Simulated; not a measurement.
**TaC (sextet): trial inputs and their diagnosis**

2 inputs are run for TaC (sextet) as typed; the log has to tell whether the result can be used and what must change.

Computed with an electronic-structure code, Gaussian basis. Level: the settings change from run to run.

21 further runs of the same task are left out: 5 for a known fault of the program, 9 that didn't finish, 7 set aside as unsound or not needed.

### Step 1. The geometry

The geometry is a PBE0/def2-TZVP stationary point (not a proven minimum). No spin-orbit coupling is included. Elements past krypton take def2 core potentials.

2 atoms, charge 0, spin multiplicity 6.

Atoms are counted from 1 here; the program's logs count them from 0.

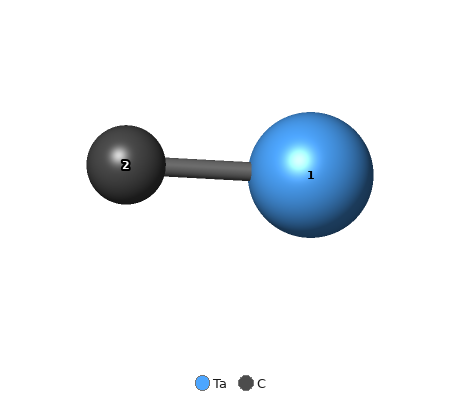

The structure; tantalum blue, carbon dark grey; atoms are numbered from 1 in the order of the file.

### Step 2. Input 1

Input file in.yaml:

```yaml
crystal:
  periodic: [false, false, false]
  atoms:
    - {symbol: Ta, position_ang: [0.000000, 0.000000, 0.000000]}
    - {symbol: C, position_ang: [0.000000, 0.000000, 1.983800]}
basis:
  gaussian: {orbitals: def2-SVP}
magnetization: {spin_polarized: false, initial_magnetization: 5}
correlation: {method: sc_nevpt2, electrons: outside_noble_gas, active_space: {window: {electrons: 2, orbitals: 200}}}
accuracy: high
```

The run is started by

```bash
> dft run in.yaml --threads 1 --pin off --events-out ev --progress --plain --max-ram 2393MiB
```

Standard output:

```text
Functional definition: HF
  name "HF"
  cite "Fock, Z. Phys. 61, 126 (1930) doi:10.1007/BF01340294"
  parent pbe
  exchange = exact_x
  correlation = 0
914 factors; integrals over basis functions are off by at most 3.4e-9 eV
mean field evaluation 1: about -2555.5842 eV, gradient 1.2e1 eV
mean field evaluation 2: about -2555.6629 eV, gradient 1.2e1 eV
mean field evaluation 4: about -2556.9585 eV, gradient 5.0e0 eV
mean field evaluation 8: about -2557.2702 eV, gradient 3.4e-1 eV
mean field evaluation 16: about -2557.2735 eV, gradient 1.4e-6 eV
mean field evaluation 32: about -2556.8107 eV, gradient 2.6e-6 eV
mean field evaluation 64: about -2556.4770 eV, gradient 2.3e0 eV
mean field evaluation 96: about -2556.8526 eV, gradient 3.5e-8 eV
mean field evaluation 128: about -2552.8531 eV, gradient 1.5e1 eV
mean field evaluation 160: about -2557.1558 eV, gradient 9.9e-1 eV
mean field evaluation 192: about -2557.0309 eV, gradient 3.0e-4 eV
mean field evaluation 224: about -2557.0187 eV, gradient 3.1e-1 eV
mean field evaluation 256: about -2553.5405 eV, gradient 2.0e1 eV
mean field evaluation 288: about -2557.0304 eV, gradient 1.6e-1 eV
mean field evaluation 320: about -2556.8631 eV, gradient 5.0e0 eV
mean field -2557.27347898 eV, -93.9780669702 hartree, gradient 4.5e-8 eV, S^2 8.750000; 21 other end points of the search recorded, 0 dependent functions left out
reference -2557.27347898 eV, -93.9780669702 hartree; 12, 7 occupied and 34, 39 virtual orbitals, 914 factors
Error: 2 electrons in 200 orbitals form no window around the highest filled level of the reference
```

Run time: 13 s. Hardware: 1 thread of Intel Xeon at 2.50GHz, shared host.

Diagnosis: The run stopped with an error. The active window can't be built from these electrons and orbitals. Cure: choose counts that fit the spin, the electrons and the basis.

### Step 3. Input 2

Input file in.yaml:

```yaml
crystal:
  periodic: [false, false, false]
  atoms:
    - {symbol: Ta, position_ang: [0.000000, 0.000000, 0.000000]}
    - {symbol: C, position_ang: [0.000000, 0.000000, 1.983800]}
basis:
  gaussian: {orbitals: def2-mTZVP}
magnetization: {spin_polarized: false, initial_magnetization: 5}
hamiltonian: {xc: hf}
frozen_core: true
output: {orbitals: {seedname: orbitals}}
```

The command is unchanged.

Standard output:

```text
Error: YAML parse error: error: line 10 column 1: unknown field `frozen_core`, expected one of crystal, accuracy, basis, kpoints, hamiltonian, magnetization, projection, total_charge, correlation, batch, efield, external_charges, scf, relax, neb, saddle, md, ramp, phonons, dielectric, real_time, elastic, magnetic_configurations, gw, evaluate, workflow, output, checkpoint, execution
  --> <input>:10:1
   |
 8 | magnetization: {spin_polarized: false, initial_magnetization: 5}
 9 | hamiltonian: {xc: hf}
10 | frozen_core: true
   | ^ unknown field `frozen_core`, expected one of crystal, accuracy, basis, kpoints, hamiltonian, magnetization, projection, total_charge, correlation, batch, efield, external_charges, scf, relax, neb, saddle, md, ramp, phonons, dielectric, real_time, elastic, magnetic_configurations, gw, evaluate, workflow, output, checkpoint, execution
11 | output: {orbitals: {seedname: orbitals}}
   |
```

Run time: 0.04 s. Hardware: 1 thread of Intel Xeon at 2.50GHz, shared host.

What is wrong: The run was refused. The input holds a key that the program doesn't read here. Fix: remove it or spell it as the reference does.

### Step 4. How the runs ended

```csv
input,level,ended,cause,time
1,"NEVPT2(2,200)/def2-SVP",stopped by an error,the active window can't be built from these electrons and orbitals,13 s
2,HF/def2-mTZVP,refused,the input holds a key that the program doesn't read here,0.04 s
```

1 stopped by an error, 1 refused.
